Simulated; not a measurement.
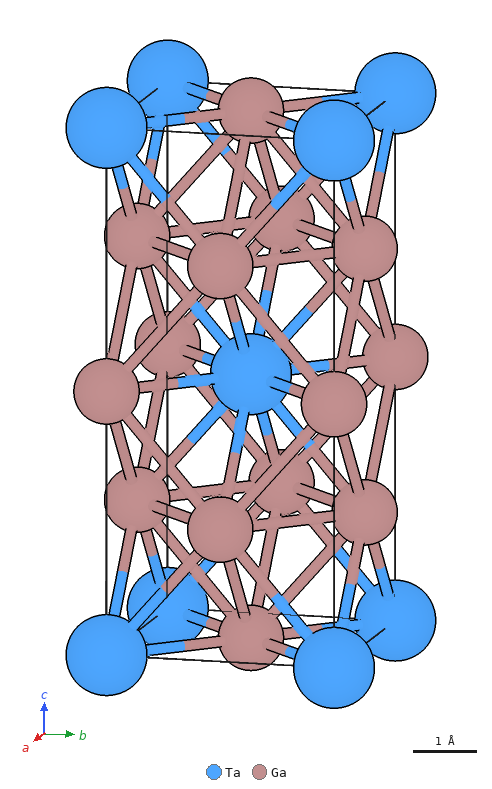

The figure gives a ball-and-stick picture of the atoms, viewed slightly off an axis. Atoms at the boundary of the conventional unit cell (the box) are drawn once for each face, edge or corner they touch. Cell: a = 3.79 Å, b = 3.79 Å, c = 8.67 Å, α = 90.00°, β = 90.00°, γ = 90.00°.

The structure comes from a structure as deposited in the Crystallography Open Database. Earlier steps of the study, as a rule a relaxation of our own, may have changed the cell and positions, so they can lie some per cent off the listed ones. It was run through an electronic-structure code as a DFT input.

Notes on the structure:

Answer. The stoichiometry is TaGa$_{3}$. The structure has I4/mmm (No. 139) symmetry and a body-centred tetragonal lattice. The cell has 8 atoms, namely 2 Ta, 6 Ga. The coordination shell of Ta holds twelve Ga in a distorted cuboctahedral arrangement at about 2.7 to 2.9 Å. Around each Ga lie eight Ga and four Ta in a distorted cuboctahedral arrangement (about 2.7 to 2.9 Å to Ga, 2.7 to 2.9 Å to Ta). The bonds build a three-dimensional framework.

Computational set-up: unnamed code, DFT r2SCAN, scalar-relativistic, plane waves, PAW, a cutoff energy of 500 eV, k-points about 0.15 Å⁻¹ apart, Gaussian smearing of 0.1 eV, no spin polarisation.

Classify it as metallic or gapped, with the value.

Answer. A metal: bands cross the Fermi level.

What does a Bader analysis give?

Answer. Ta +0.68 e; Ga -0.29 to -0.20 e.

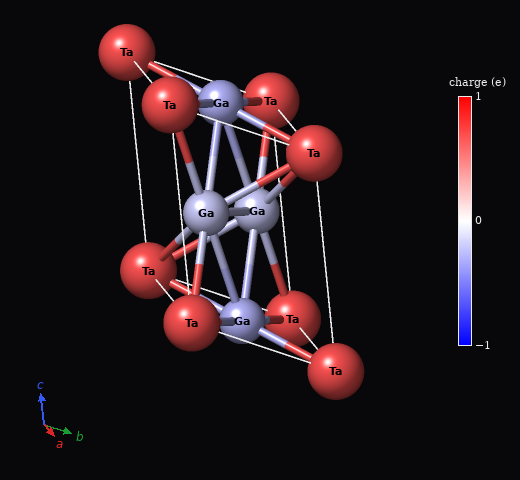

The atoms coloured by those charges. The run's cell of 4 atoms is drawn in a reduced setting, so axes and origin can differ from the first picture.

Does this geometry sit at a stationary point of the energy?

Answer. Yes. All forces vanish to within 0.01 eV/Å. The pressure is 0.0 GPa, close to zero.

A run of the r2SCAN single point behind this (4 atoms in its input) took 10 min of wall time on one thread of Arm Neoverse N1, with a peak memory of 1.9 GiB. Launch command: `dft run input.yaml --threads 1 --pin off --max-ram 2560MiB --backend cpu --events-out ev --progress --plain --runs-dir out`. The host was shared, and the program was a development build.
